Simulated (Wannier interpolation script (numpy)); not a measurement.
# Orbital and spin Hall conductivity of Pt

Pt in the cubic space group Im3̄m, a = 3.168 Å. The run is a PBE calculation with spin–orbit coupling in Quantum ESPRESSO; Wannier functions (6 × 6 × 6 k-points) carry it to the 138 × 138 × 138 points of the sum, with Fermi occupations at 100 K. Both curves are the component with angular momentum along z, current along x and field along y. The orbital current counts angular momentum about the atoms, in d and f shells and in the p shells of p-block atoms. Counting the metals' outer p shells too can change it greatly.

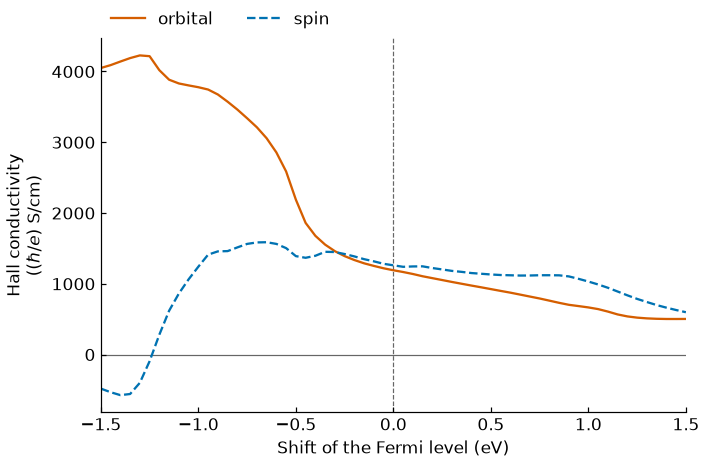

At the Fermi level the orbital Hall conductivity is 1190 (ħ/e) S/cm and the spin Hall conductivity 1260 (ħ/e) S/cm. The two are alike in size. Over the range shown the spin curve changes sign at about −1.25 eV and the orbital one doesn't. The shift moves the filling alone; the bands stay those of the pure crystal. The sum holds the intrinsic contribution only, without scattering. This is not the usual form of Pt, which has the space group Fm3̄m.

Measured cost of this study's runs, whether or not they are used above (PBE, spin-orbit, Pt, 1 atom, cutoff 966 eV), on shared hosts:

| program | run | k-mesh | hardware | wall time |
| --- | --- | --- | --- | --- |
| Quantum ESPRESSO's pw.x | SCF | 9×9×9 | 2 MPI ranks of Arm Neoverse V2 | 16 s |
| Quantum ESPRESSO's pw.x | states at fixed density | 6×6×6 | 2 MPI ranks of Arm Neoverse V2 | 2.2 min |
| Wannier interpolation script | sums over meshes up to 138×138×138 | 6×6×6 | 2 threads of Arm Neoverse V2 | 56 s |

Each time is that of one step. Some steps read the files of earlier runs, which need not all be listed here.
